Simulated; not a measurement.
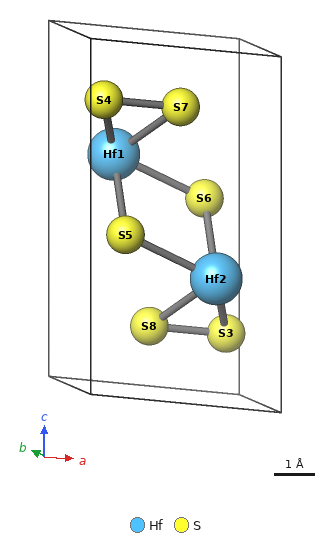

The structure (ball-and-stick view of the cell of the calculation, seen slightly off an axis; atoms are numbered from 1 in the order of the input).

Single-point calculation of HfS$_{3}$

System: HfS$_{3}$ (P2₁/m, 8 atoms in the cell).
Method: DFT PBE, scalar-relativistic, plane waves, PAW, no spin polarisation.

The structure derives from a Materials Project entry. Figures and captions count atoms from 1; the log counts them from 0 in places.

## The input
```yaml
crystal:
  lattice:
    - [5.1340115123, 0.0, 0.0]
    - [0.0, 3.59888445, 0.0]
    - [-1.205881944, 0.0, 9.0894540011]
  atoms:
    - { symbol: Hf, position: [0.28558485, 0.75, 0.65135954] }
    - { symbol: Hf, position: [0.71441515, 0.25, 0.34864046] }
    - { symbol: S, position: [0.87572904, 0.75, 0.17818478] }
    - { symbol: S, position: [0.12427096, 0.25, 0.82181522] }
    - { symbol: S, position: [0.23770236, 0.25, 0.44809899] }
    - { symbol: S, position: [0.76229764, 0.75, 0.55190101] }
    - { symbol: S, position: [0.52715722, 0.25, 0.82195145] }
    - { symbol: S, position: [0.47284278, 0.75, 0.17804855] }
basis:
  ecutwfc: 420
kpoints:
  mp_grid: { grid: [4, 6, 2] }
hamiltonian:
  xc: pbe
scf:
  occupations: { method: gaussian, width: 0.1 }
output:
  forces: true
  stress: true
  eigenvalues: true
```

Launch command:
```bash
dft run input.yaml --threads 2 --pin off --max-ram 5120MiB --backend cpu --events-out ev --progress --plain --runs-dir out
```

## What the program printed
```
Engine: dft, x86_64-unknown-linux-gnu
Pseudopotentials: kind: paw
Pseudopotential: Hf, paw, valence charge 26, recommended cutoff 420 eV (normal), Hf.paw
Pseudopotential: S, paw, valence charge 6, recommended cutoff 420 eV (normal), S.paw
Functional definition: PBE
  parameter kappa = 0.804
  parameter beta = 0.06672455060314922
  exchange = pbe_x(kappa = kappa, mu = beta*pi^2/3)
  correlation = pbe_c(beta = beta)
Crystal: 8 atoms, lattice volume = 167.943 Å³
Basis set: ecut = 420 eV, 3297 PW (Γ), exchange–correlation on 72×50×128 points (8 copies of the dense FFT grid, shifted against one another)
Bands: 53, of which v1, the nominal top of the filled ones, is band 44 counted from 1 (43 counted from 0)
Symmetry: 4 space group operations
Space group: P21/m (ITA 11), of the structure as read, at distance tolerance 5.5e-5 Å
k-points: 24 of 48
Non-local potential: Hf, projectors of the file, l = 0: 3, l = 1: 2, l = 2: 2, l = 3: 3
Non-local potential: S, projectors of the file, l = 0: 2, l = 1: 2, l = 2: 2
PAW form: soft (Blöchl's): semilocal exchange-correlation on the pseudo side does not see the compensation charge
PAW one-centre angular grid: Hf, 590 points (default); XC on 64 Gauss nodes
PAW one-centre angular grid: S, 110 points (default); XC on 64 Gauss nodes
Initial density: superposition of atomic densities (neutral atoms: chi_scale 0, normalization atom), corrected by the library's trained network
Initial wavefunctions: pseudopotential atomic-orbital guess
Functional: x = pbe(κ = 0.804, μ = 0.2195149727645171), c = pbe(β = 0.06672455060314922)
SCF iter   1: F=—  HF=-36864.552262 eV  |F-HF|=—  |Δ(HF+E_count)|=         —  Δρ=3.61e-3  dr2=3.47e-2  ethr=1.77e-3  ⟨swp⟩=6.0  Hψ=4923  notcnv=0
preconditioner: auto → Resta (q_TF=auto, 2.450 Å⁻¹)  ε∞=5.5  [insulator: Δε(μ)=1.102 eV  Ē_g=11.502 eV  σ=0.100 eV  W_gap=1.00  n_scr=40 (ndim 8)  ℏωp=24.3 eV  f_vac=0.067  D(μ)=0.00/eV (n_scr^D=0)  ε∞_Penn≈5.5]
SCF iter   2: F=—  HF=-36864.549632 eV  |F-HF|=—  |Δ(HF+E_count)|=   2.63e-3  Δρ=1.95e-3  dr2=7.57e-3  ethr=3.94e-5  ⟨swp⟩=2.0  Hψ=1959  notcnv=0
SCF iter   3: F=—  HF=-36864.551665 eV  |F-HF|=—  |Δ(HF+E_count)|=   2.03e-3  Δρ=4.49e-4  dr2=5.31e-4  ethr=8.60e-6  ⟨swp⟩=2.0  Hψ=1583  notcnv=0
automatic band count: iteration 3 solves 52 bands in place of 53: the levels show a gap, and the empty bands left out lie too high to hold charge; the band table lists the bands solved (type scf.n_extra_bands for more)
SCF iter   4: F=—  HF=-36864.551854 eV  |F-HF|=—  |Δ(HF+E_count)|=   1.89e-4  Δρ=1.43e-4  dr2=4.75e-5  ethr=6.04e-7  ⟨swp⟩=2.0  Hψ=2056  notcnv=0
SCF iter   5: F=—  HF=-36864.551605 eV  |F-HF|=—  |Δ(HF+E_count)|=   2.48e-4  Δρ=8.72e-5  dr2=1.99e-5  ethr=5.40e-8  ⟨swp⟩=2.0  Hψ=2255  notcnv=0
SCF iter   6: F=—  HF=-36864.551603 eV  |F-HF|=—  |Δ(HF+E_count)|=   2.11e-6  Δρ=3.56e-5  dr2=3.35e-6  ethr=2.26e-8  ⟨swp⟩=2.0  Hψ=2001  notcnv=0
SCF iter   7: F=—  HF=-36864.551607 eV  |F-HF|=—  |Δ(HF+E_count)|=   3.27e-6  Δρ=1.11e-5  dr2=4.84e-7  ethr=3.80e-9  ⟨swp⟩=2.0  Hψ=2051  notcnv=0
SCF iter   8: F=-36864.551607 eV  HF=-36864.551607 eV  |F-HF|=2.51e-8  |Δ(HF+E_count)|=   3.96e-7  Δρ=3.08e-6  dr2=2.83e-8  ethr=1.14e-10  ⟨swp⟩=9.6  Hψ=5373  notcnv=0
SCF 1 converged in 8 iterations: F = -36864.551607 eV  dr2 = 2.83e-8
  greatest PAW one-centre occupation: 0.998 electrons in one spin orbital (limit 2), on the Hf atom at site 1 (counted from 0), in its partial waves of l = 0
SCF converged after 8 iterations
Free energy (F): -36864.551607 eV
Harris-Foulkes:  -36864.551607 eV  (|F-HF|=2.51e-8)
Internal energy: -36864.551607 eV  (E = F + TS)
E sigma→0 (E₀):  -36864.551607 eV
Fermi energy:    9.310704 eV
--- Per-component energies (eV) ---
  E_band       = -402.050887
  E_kinetic    = 1486.169603
  E_local      = -18172.901109  (includes V_loc(G=0)·N_el)
  E_nonlocal   = -2316.539809
  E_hartree    = 8418.151076
  E_xc         = -1183.343637
  E_vxc        = -1058.010982  (∫ρ·V_xc dr)
  E_paw        = -17454.366359  (= ΣΔE_a)
  E_vpaw       = 2822.923452  (= ΣTr[D̂ρ^β])
  E_aug_tail   = 0.000007  (compensation charges beyond the density's cutoff)
  E_ewald      = -7641.721380
  E_smearing   = -0.000000  (= −TS)
  E_closure    = 0.000000  (closes the sum)
  Σ components = -36864.551607   (vs F -36864.551607, Δ=0.00e0)
--- Forces (eV/Å), atoms counted from 1 ---
  atom   1  Hf    -0.00181395     0.00000000    -0.06787375
  atom   2  Hf     0.00181395    -0.00000000     0.06787375
  atom   3  S      0.43863494     0.00000000    -0.08715224
  atom   4  S     -0.43863494    -0.00000000     0.08715224
  atom   5  S      0.00485636    -0.00000000    -0.15658475
  atom   6  S     -0.00485636     0.00000000     0.15658475
  atom   7  S      0.43304950     0.00000000     0.07655771
  atom   8  S     -0.43304950    -0.00000000    -0.07655771
  max |Σ_I F_I| component: 1.67e-16 eV/Å
--- Stress (GPa, compression-positive) ---
        2.536888      -0.000000       0.027658
       -0.000000       1.943819       0.000000
        0.027658       0.000000       2.038742
  P = ⅓ Tr σ = 2.1731 GPa (21.731 kbar)
--- Band table (eV; the first three rows and the last of 24) ---
  k-point 0: bands = ["-52.9208", "-52.9201", "-21.6946", "-21.6674", "-21.5734", "-21.5662", "-21.5093", "-21.4903", "-6.4325", "-6.1820", "-3.9448", "-3.0373", "-2.9099", "-2.9080", "-2.8979", "-2.8812", "-2.8744", "-2.8720", "-2.8685", "-2.8679", "-2.8623", "-2.8585", "-2.8553", "-2.8368", "-2.8354", "-2.4485", "-1.3065", "-1.2905", "2.9546", "3.2464", "3.8574", "4.2339", "4.3530", "5.2340", "5.3673", "6.3578", "6.7318", "7.6760", "8.1303", "8.3012", "8.3377", "8.4682", "8.6218", "8.7516", "9.9284", "10.5792", "12.5291", "12.6026", "12.8438", "13.1113", "13.2714", "13.4496"]
  k-point 1: bands = ["-52.9208", "-52.9201", "-21.6946", "-21.6674", "-21.5734", "-21.5662", "-21.5093", "-21.4903", "-6.3252", "-6.3029", "-3.9246", "-3.0379", "-2.9099", "-2.9080", "-2.8991", "-2.8767", "-2.8744", "-2.8720", "-2.8686", "-2.8677", "-2.8623", "-2.8585", "-2.8545", "-2.8368", "-2.8354", "-2.4492", "-1.3098", "-1.2873", "3.1174", "3.1673", "3.3198", "4.2370", "4.9806", "5.2581", "5.3310", "6.5483", "6.7701", "7.2207", "8.0503", "8.3465", "8.3899", "8.4573", "8.5783", "8.7261", "9.8594", "10.6546", "12.5061", "12.6170", "12.9470", "12.9589", "13.3206", "13.3299"]
  k-point 2: bands = ["-52.9198", "-52.9191", "-21.6849", "-21.6635", "-21.6122", "-21.6084", "-21.5040", "-21.4875", "-6.3017", "-6.1037", "-3.8529", "-3.0362", "-2.9076", "-2.9054", "-2.8978", "-2.8853", "-2.8787", "-2.8768", "-2.8715", "-2.8706", "-2.8561", "-2.8555", "-2.8531", "-2.8386", "-2.8382", "-2.4466", "-1.2435", "-1.2299", "3.1250", "3.2077", "4.0496", "4.3546", "4.4214", "4.9576", "5.2041", "6.0467", "6.2396", "7.5747", "7.6574", "7.7087", "7.9651", "8.1106", "8.2708", "8.3625", "10.8240", "11.2681", "12.5849", "12.7846", "12.9405", "13.0648", "13.0731", "13.1243"]
  k-point 23: bands = ["-52.9166", "-52.9166", "-21.7342", "-21.7342", "-21.6490", "-21.6490", "-21.4872", "-21.4872", "-5.7550", "-5.7550", "-3.0873", "-3.0873", "-2.9140", "-2.9140", "-2.9050", "-2.9050", "-2.8851", "-2.8851", "-2.8688", "-2.8688", "-2.8565", "-2.8565", "-2.8427", "-2.8427", "-2.6397", "-2.6397", "-1.8171", "-1.8171", "3.2508", "3.2508", "4.8414", "4.8414", "5.4117", "5.4117", "5.4997", "5.4997", "5.8403", "5.8403", "6.8425", "6.8425", "7.2054", "7.2054", "7.6848", "7.6848", "10.6169", "10.6169", "12.4077", "12.4077", "12.7478", "12.7478", "13.3025", "13.3025"]
```

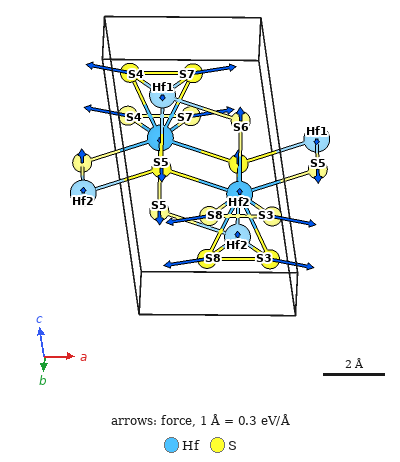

Forces on the atoms as blue arrows (ball-and-stick view of the cell of the calculation, seen at an oblique angle; neighbours outside the cell are drawn fainter; atoms are numbered from 1 in the order of the input). The largest act on S3, S4 (0.45 eV/Å); S7, S8 (0.44 eV/Å); S5, S6 (0.16 eV/Å). The geometry is not a stationary point of this energy.

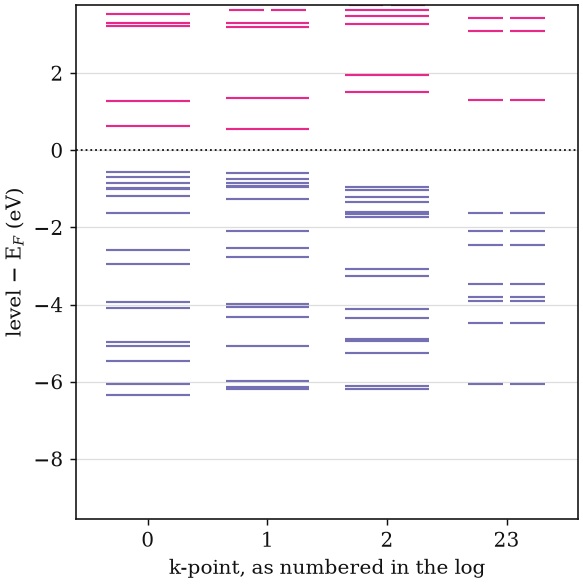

Kohn–Sham levels near the Fermi level (dotted) at the few k-points that the log prints; levels within 0.02 eV of each other stand side by side. Among these points the highest filled and lowest empty levels are 1.11 eV apart, which is the gap on the mesh.

## Summary

| quantity | value |
| --- | --- |
| outcome | converged |
| space group (tolerance 0.01 Å) | P2₁/m (11) |
| electrons treated | 88 |
| free energy | −36864.5516 eV |
| Fermi energy | 9.311 eV |
| gap on the k-point mesh | 1.11 eV |
| pressure | 2.17 GPa |
| largest force (length of the vector) | 0.447 eV/Å |
| hardware | 2 threads of Intel Xeon @ 2.50GHz (Skylake/Cascade Lake), 32 GiB of memory available, shared host |
| wall time | 6.3 s (CPU time 12 s) |
| peak memory | 0.59 GiB |

Spin–orbit coupling is left out, which matters for Hf.
